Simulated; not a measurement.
# ε₂ of BaIBr: LDA, PBEsol and r²SCAN compared

BaIBr in the orthorhombic space group Pnma, with a = 8.601 Å, b = 5.006 Å and c = 9.956 Å. The same cell was run with LDA, PBEsol and r²SCAN on 4 × 4 × 2 k-points with the bands interpolated in between, from independent transitions between the bands. The plot shows ε₂ for a field along the crystal's 8.60 Å period.

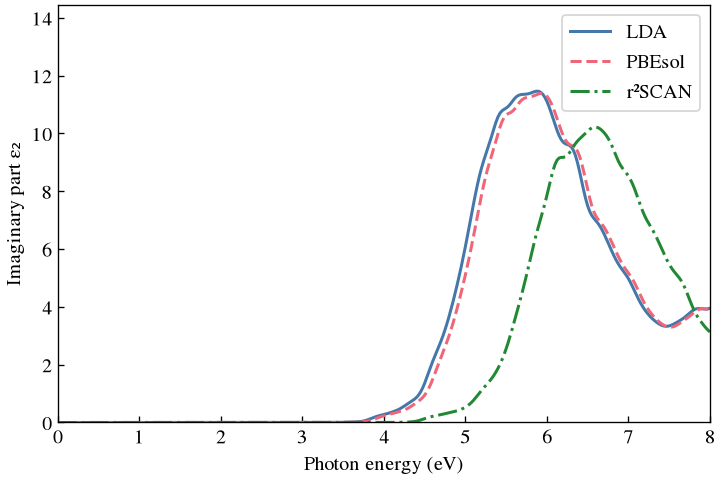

| functional | smallest vertical gap (eV) | ε∞, field along the crystal's 8.60 Å period | one peak of ε₂ (eV) |
| --- | --- | --- | --- |
| LDA | 3.24 | 4.81 | 5.9 |
| PBEsol | 3.30 | 4.74 | 5.9 |
| r²SCAN | 3.87 | 4.17 | 6.6 |

r²SCAN opens the widest vertical gap, 3.87 eV, 0.63 eV more than LDA, and has the lowest ε∞. Moved up by 0.75 eV, the curve of LDA stays within 14 % of the tallest peak from that of r²SCAN. Excitons are missing, so measured absorption is stronger near its onset. Local fields are left out. All of these functionals as a rule give too small a gap. Spin–orbit coupling, sizeable for I, isn't included.

Values given without a source come from calculations.

What the underlying runs cost (SCF, optical response and bands, BaIBr, 12 atoms, k-mesh 3×4×2, dense mesh 4×4×2), all on 8 threads of AMD EPYC 9R45 (Zen 5), shared host:

| level | cutoff | wall time |
| --- | --- | --- |
| PBEsol | 420 eV | 40 s |
| LDA | 420 eV | 40 s |
| r2SCAN | 500 eV | 82 s |
